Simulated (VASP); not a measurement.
**GW on GeS**

Aim: the quasiparticle gap of GeS, and what it costs to get it. The cell has space group Pnma. The start is a cell from a database of measured crystal structures.

Method: LDA; plane waves and PAW (Ge_d, S), in the first sound run; inputs show where later runs differ, in VASP 6.6.1.

## (1) The starting structure

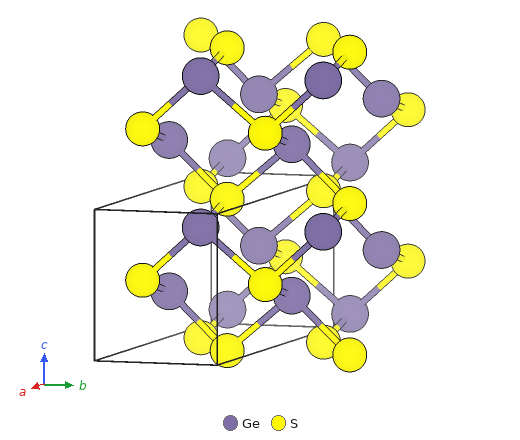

Start, viewed slightly off an axis; germanium purple, sulfur yellow. 1×2×2 cells are drawn. Some periodic images of atoms are drawn too.

Structure file:

```cif
data_structure
_symmetry_space_group_name_H-M 'P 1'
_symmetry_Int_Tables_number 1
_cell_length_a 10.4810
_cell_length_b 3.6460
_cell_length_c 4.2990
_cell_angle_alpha 90.000
_cell_angle_beta 90.000
_cell_angle_gamma 90.000
_cell_volume 164.28
loop_
_atom_site_label
_atom_site_type_symbol
_atom_site_fract_x
_atom_site_fract_y
_atom_site_fract_z
_atom_site_occupancy
Ge1 Ge 0.12210 0.25000 0.12770 1
Ge2 Ge 0.37790 0.75000 0.62770 1
Ge3 Ge 0.62210 0.25000 0.37230 1
Ge4 Ge 0.87790 0.75000 0.87230 1
S5 S 0.84950 0.25000 0.50230 1
S6 S 0.65050 0.75000 0.00230 1
S7 S 0.34950 0.25000 0.99770 1
S8 S 0.15050 0.75000 0.49770 1
```

## (2) Relaxation

The atoms are relaxed first inside the given cell, which is kept (ISIF = 2), since band edges depend on the positions.

Input file INCAR:

```
SYSTEM = GeS
PREC = Accurate
ENCUT = 410
EDIFF = 1E-06
NELM = 100
ISMEAR = 0
SIGMA = 0.05
LREAL = .FALSE.
ALGO = Normal
GGA = CA
NBANDS = 49
LWAVE = .FALSE.
LCHARG = .FALSE.
KPAR = 4
IBRION = 2
NSW = 60
ISIF = 2
EDIFFG = -0.01
```

Input file POSCAR:

```
GeS
1.0
   10.4810000000      0.0000000000      0.0000000000
    0.0000000000      3.6460000000      0.0000000000
    0.0000000000      0.0000000000      4.2990000000
Ge S
4 4
Direct
    0.1221000000      0.2500000000      0.1277000000
    0.3779000000      0.7500000000      0.6277000000
    0.6221000000      0.2500000000      0.3723000000
    0.8779000000      0.7500000000      0.8723000000
    0.8495000000      0.2500000000      0.5023000000
    0.6505000000      0.7500000000      0.0023000000
    0.3495000000      0.2500000000      0.9977000000
    0.1505000000      0.7500000000      0.4977000000
```

Input file KPOINTS:

```
Automatic mesh
0
Gamma
2 6 5
0 0 0
```

Potentials, in the order of the species: Ge_d and S (PBE family, release 64).

Command:

```bash
> mpirun -np 8 vasp_std
```

What it wrote:

```text
[banner, memory and clock lines left out]
running    8 mpi-ranks, on    1 nodes
 distrk:  each k-point on    2 cores,    4 groups
 distr:  one band on    1 cores,    2 groups

 POSCAR found type information on POSCAR GeS
 POSCAR found :  2 types and       8 ions
|                                                                             |
|           W    W    AA    RRRRR   N    N  II  N    N   GGGG   !!!           |
|           W    W   A  A   R    R  NN   N  II  NN   N  G    G  !!!           |
|           W    W  A    A  R    R  N N  N  II  N N  N  G       !!!           |
|           W WW W  AAAAAA  RRRRR   N  N N  II  N  N N  G  GGG   !            |
|           WW  WW  A    A  R   R   N   NN  II  N   NN  G    G                |
|           W    W  A    A  R    R  N    N  II  N    N   GGGG   !!!           |
|                                                                             |
|     For optimal performance we recommend to set                             |
|       NCORE = 2 up to number-of-cores-per-socket                            |
|     NCORE specifies how many cores store one orbital (NPAR=cpu/NCORE).      |
|     This setting can greatly improve the performance of VASP for DFT.       |
|     The default, NCORE=1 might be grossly inefficient on modern             |
|     multi-core architectures or massively parallel machines. Do your        |
|     Unfortunately you need to use the default for GW and RPA                |
|     calculations (for HF NCORE is supported but not extensively tested      |
|     yet).                                                                   |
|                                                                             |

|                                                                             |
|               ----> ADVICE to this user running VASP <----                  |
|                                                                             |
|     You enforced a specific xc type in the INCAR file but a different       |
|     [... a line on the potential file left out ...]
|     I HOPE YOU KNOW WHAT YOU ARE DOING!                                     |
|                                                                             |

 LDA part: xc-table for (Slater(with rela. corr.)+CA(PZ))
 , standard interpolation
|                                                                             |
|           W    W    AA    RRRRR   N    N  II  N    N   GGGG   !!!           |
|           W    W   A  A   R    R  NN   N  II  NN   N  G    G  !!!           |
|           W    W  A    A  R    R  N N  N  II  N N  N  G       !!!           |
|           W WW W  AAAAAA  RRRRR   N  N N  II  N  N N  G  GGG   !            |
|           WW  WW  A    A  R   R   N   NN  II  N   NN  G    G                |
|           W    W  A    A  R    R  N    N  II  N    N   GGGG   !!!           |
|                                                                             |
|     The number of bands has been changed from the values supplied in        |
|     The orbitals not found in the WAVECAR file will be initialized with     |
|     random numbers, which is usually adequate. For correlated               |
|     calculations, however, you should redo the groundstate calculation.     |
|     I found NBANDS = 49. Now, NBANDS = 50.                                  |
|                                                                             |

 POSCAR, INCAR and KPOINTS ok, starting setup
 FFT: planning ... GRIDC
 FFT: planning ... GRID_SOFT
 FFT: planning ... GRID
 WAVECAR not read
 entering main loop
       N       E                     dE             d eps       ncg     rms          rms(c)
DAV:   1     0.850022675622E+03    0.85002E+03   -0.31659E+04  2962   0.316E+03
DAV:   2     0.130791382908E+03   -0.71923E+03   -0.68565E+03  2400   0.854E+02
DAV:   3    -0.290384232158E+02   -0.15983E+03   -0.15184E+03  2816   0.213E+02
DAV:   4    -0.421323983848E+02   -0.13094E+02   -0.12856E+02  2844   0.684E+01
DAV:   5    -0.426519536940E+02   -0.51956E+00   -0.51752E+00  2962   0.136E+01    0.119E+01
DAV:   6    -0.419942539471E+02    0.65770E+00   -0.12590E+00  3356   0.674E+00    0.765E+00
DAV:   7    -0.419505407510E+02    0.43713E-01   -0.50471E-01  3080   0.279E+00    0.137E+00
DAV:   8    -0.419423197933E+02    0.82210E-02   -0.55233E-02  3282   0.176E+00    0.415E-01
DAV:   9    -0.419420546090E+02    0.26518E-03   -0.65580E-03  2802   0.410E-01    0.122E-01
DAV:  10    -0.419420875547E+02   -0.32946E-04   -0.62174E-04  3176   0.126E-01    0.519E-02
DAV:  11    -0.419420906418E+02   -0.30871E-05   -0.45747E-05  3136   0.419E-02    0.203E-02
DAV:  12    -0.419420896438E+02    0.99802E-06   -0.82921E-06  2538   0.147E-02
   1 F= -.41942090E+02 E0= -.41942090E+02  d E =-.419421E+02
 curvature:   0.00 expect dE= 0.000E+00 dE for cont linesearch  0.000E+00
 trial: gam= 0.00000 g(F)=  0.334E-03 g(S)=  0.000E+00 ort = 0.000E+00 (trialstep = 0.100E+01)
 search vector abs. value=  0.334E-03
 bond charge predicted
       N       E                     dE             d eps       ncg     rms          rms(c)
DAV:   1    -0.419422228151E+02   -0.13217E-03   -0.45730E-02  2716   0.105E+00    0.501E-02
DAV:   2    -0.419423663790E+02   -0.14356E-03   -0.15217E-03  3102   0.201E-01    0.153E-02
DAV:   3    -0.419423635695E+02    0.28095E-05   -0.30034E-05  2794   0.341E-02    0.848E-03
DAV:   4    -0.419423622246E+02    0.13449E-05   -0.74677E-06  2404   0.127E-02    0.362E-03
DAV:   5    -0.419423623330E+02   -0.10834E-06   -0.18244E-06  1690   0.746E-03
   2 F= -.41942362E+02 E0= -.41942362E+02  d E =-.272689E-03
 trial-energy change:   -0.000273  1 .order   -0.000271   -0.000334   -0.000208
 step:   2.6415(harm=  2.6415)  dis= 0.00377  next Energy=   -41.942531 (dE=-0.441E-03)
 bond charge predicted
       N       E                     dE             d eps       ncg     rms          rms(c)
DAV:   1    -0.419421606578E+02    0.20157E-03   -0.12317E-01  2688   0.172E+00    0.873E-02
DAV:   2    -0.419425478607E+02   -0.38720E-03   -0.41332E-03  3130   0.332E-01    0.269E-02
DAV:   3    -0.419425400122E+02    0.78484E-05   -0.79987E-05  2870   0.559E-02    0.137E-02
DAV:   4    -0.419425369010E+02    0.31112E-05   -0.18305E-05  2546   0.199E-02    0.626E-03
DAV:   5    -0.419425371835E+02   -0.28251E-06   -0.43850E-06  2112   0.110E-02
   3 F= -.41942537E+02 E0= -.41942537E+02  d E =-.447540E-03
 curvature:  -1.32 expect dE=-0.723E-05 dE for cont linesearch -0.135E-07
 trial: gam= 0.01085 g(F)=  0.547E-05 g(S)=  0.000E+00 ort = 0.185E-05 (trialstep = 0.133E+01)
 search vector abs. value=  0.555E-05
 reached required accuracy - stopping structural energy minimisation
```

Run time: 35 s. Hardware: 8 MPI ranks of AMD EPYC 7R43, shared host; peak memory 1.7 GiB; 4.5 min of CPU time.

Lines that name or quote the potential files are left out of all logs, and their timing lines are given in words.

Parts of OUTCAR (step 2):

```text
ion  position               nearest neighbor table
   1  0.122  0.250  0.128-   8 2.44   8 2.44   7 2.45
   2  0.378  0.750  0.628-   7 2.44   7 2.44   8 2.45
   3  0.622  0.250  0.372-   6 2.44   6 2.44   5 2.45
   4  0.878  0.750  0.872-   5 2.44   5 2.44   6 2.45
   5  0.849  0.250  0.502-   4 2.44   4 2.44   3 2.45
   6  0.651  0.750  0.002-   3 2.44   3 2.44   4 2.45
   7  0.349  0.250  0.998-   2 2.44   2 2.44   1 2.45
   8  0.151  0.750  0.498-   1 2.44   1 2.44   2 2.45

  LATTYP: Found a simple orthorhombic cell.
 ALAT       =     3.6460000000
 B/A-ratio  =     1.1791003840
 C/A-ratio  =     2.8746571585

 Subroutine GETGRP returns: Found  8 space group operations
 (whereof  2 operations were pure point group operations)

The static configuration has the point symmetry S_2 .
 The point group associated with its full space group is D_2h.

 Found     24 irreducible k-points:

   k-points           NKPTS =     24   k-points in BZ     NKDIM =     24   number of bands    NBANDS=     50

   dimension x,y,z NGX =    70 NGY =   24 NGZ =   28
   dimension x,y,z NGXF=   140 NGYF=   48 NGZF=   56

   ENCUT  =  410.0 eV  30.13 Ry    5.49 a.u.  17.30  6.02  7.10*2*pi/ulx,y,z

   NELECT =      80.0000    total number of electrons

 k-points in reciprocal lattice and weights: Automatic mesh
   0.00000000  0.00000000  0.00000000       0.017
   0.50000000  0.00000000  0.00000000       0.017
   0.00000000  0.16666667  0.00000000       0.033
   0.50000000  0.16666667  0.00000000       0.033
   0.00000000  0.33333333  0.00000000       0.033
   0.50000000  0.33333333  0.00000000       0.033
   0.00000000  0.50000000  0.00000000       0.017
   0.50000000  0.50000000  0.00000000       0.017
   0.00000000  0.00000000  0.20000000       0.033
[...]
0.00000000  0.50000000  0.40000000       0.033
   0.50000000  0.50000000  0.40000000       0.033

 average (electrostatic) potential at core
       1 -73.5984       2 -73.5984       3 -73.5984       4 -73.5984       5 -86.5938
       6 -86.5938       7 -86.5938       8 -86.5938

 E-fermi :   4.9512

 k-point     1 :       0.0000    0.0000    0.0000
  band No.  band energies     occupation
    ...
     36       2.6751      2.00000
     37       3.0918      2.00000
     38       3.8643      2.00000
     39       3.9008      2.00000
     40       4.7260      2.00000
     41       5.7625      0.00000
     42       7.2210      0.00000
     43       7.4006      0.00000
     44       7.6759      0.00000
     45       7.8175      0.00000
    ...

 k-point     2 :       0.5000    0.0000    0.0000
  band No.  band energies     occupation
    ...
     36       2.6310      2.00000
     37       2.8492      2.00000
     38       2.8492      2.00000
     39       4.3731      2.00000
     40       4.3731      2.00000
     41       7.0450      0.00000
     42       7.0450      0.00000
     43       7.2820      0.00000
     44       7.2820      0.00000
     45       8.5261      0.00000
    ...

 k-point     3 :       0.0000    0.1667    0.0000
  band No.  band energies     occupation
    ...
     36       2.5882      2.00000
     37       2.8121      2.00000
     38       3.9511      2.00000
     39       4.2167      2.00000
     40       4.4972      2.00000
     41       5.9835      0.00000
     42       6.9641      0.00000
     43       7.5587      0.00000
     44       7.7839      0.00000
     45       8.2233      0.00000
    ...

  Total       -2.4853381     -2.5149048     -2.6108069      0.0000000      0.0000000      0.0000000
  in kB      -24.2386946    -24.5270494    -25.4623514      0.0000000      0.0000000      0.0000000
  external PRESSURE =     -24.7426985 kB  Pullay stress =       0.0000000 kB

  energy-cutoff  :      410.00
  volume of cell :      164.28
      direct lattice vectors                 reciprocal lattice vectors
    10.481000000  0.000000000  0.000000000     0.095410743  0.000000000  0.000000000
     0.000000000  3.646000000  0.000000000     0.000000000  0.274273176  0.000000000
     0.000000000  0.000000000  4.299000000     0.000000000  0.000000000  0.232612235

 POSITION                                       TOTAL-FORCE (eV/Angst)
 -----------------------------------------------------------------------------------
      1.28350      0.91150      0.54894         0.002742      0.000000      0.000329
      3.95700      2.73450      2.69844        -0.002742     -0.000000      0.000329
      6.52400      0.91150      1.60056         0.002742     -0.000000     -0.000329
      9.19750      2.73450      3.75006        -0.002742     -0.000000     -0.000329
      8.90001      0.91150      2.15840         0.003363     -0.000000     -0.003070
      6.82149      2.73450      0.00890        -0.003363     -0.000000     -0.003070
      3.65951      0.91150      4.29010         0.003363      0.000000      0.003070
      1.58099      2.73450      2.14060        -0.003363     -0.000000      0.003070
 -----------------------------------------------------------------------------------
    total drift:                                0.000000      0.000000     -0.000000

  FREE ENERGIE OF THE ION-ELECTRON SYSTEM (eV)
  ---------------------------------------------------
  free  energy   TOTEN  =       -41.9425371835 eV

  energy  without entropy=      -41.9425371835  energy(sigma->0) =      -41.94253718

 reached required accuracy - stopping structural energy minimisation

[... 3 further parts left out ...]
```

CONTCAR:

```
GeS
   1.00000000000000
    10.4809999999999999    0.0000000000000000    0.0000000000000000
     0.0000000000000000    3.6459999999999999    0.0000000000000000
     0.0000000000000000    0.0000000000000000    4.2990000000000004
  Ge              S
     4     4
Direct
     0.1224592532990692    0.2500000000000000    0.1276896052053065
     0.3775407467009308    0.7500000000000000    0.6276896052053065
     0.6224592532990693    0.2500000000000000    0.3723103947946936
     0.8775407467009307    0.7500000000000000    0.8723103947946935
     0.8491563107229328    0.2500000000000000    0.5020707313716745
     0.6508436892770672    0.7500000000000000    0.0020707313716744
     0.3491563107229328    0.2500000000000000    0.9979292686283255
     0.1508436892770671    0.7500000000000000    0.4979292686283256
```

The PAW data sets were made with PBE, though LDA sets exist; this is a small mismatch. The run keeps the 8 symmetry operations of its start, so it cannot find a distortion of lower symmetry.

Hardly anything moved in the relaxation; the energy changed by under 0.2 meV an atom.

This step gave:

- free energy (TOTEN): -41.94 eV
- Fermi energy: 4.951 eV
- pressure: -2.474 GPa

At LDA, with these data sets, the largest force is down to 0.0046 eV/Å.

[end of part 1 of 4]

[Lines on the potential files, build, host, timing and source positions are cut from VASP's logs without a mark.]

[Logs are printed without paths, hosts, clocks, repeated set-up lines and the standing remarks that a program may print on its own settings, such as how far it seeks lower states.]

[Hosts, paths, dates, database ids (printed as entryN), source tags and the programs' standing remarks are cut or masked in the printed files.]

[Pressures printed for these runs are not shown converged in the cutoff: they can be off by several GPa and have the wrong sign.]

[In band tables of VASP the shares of atoms and orbitals are scaled to a sum of 1 inside the atoms' spheres.]
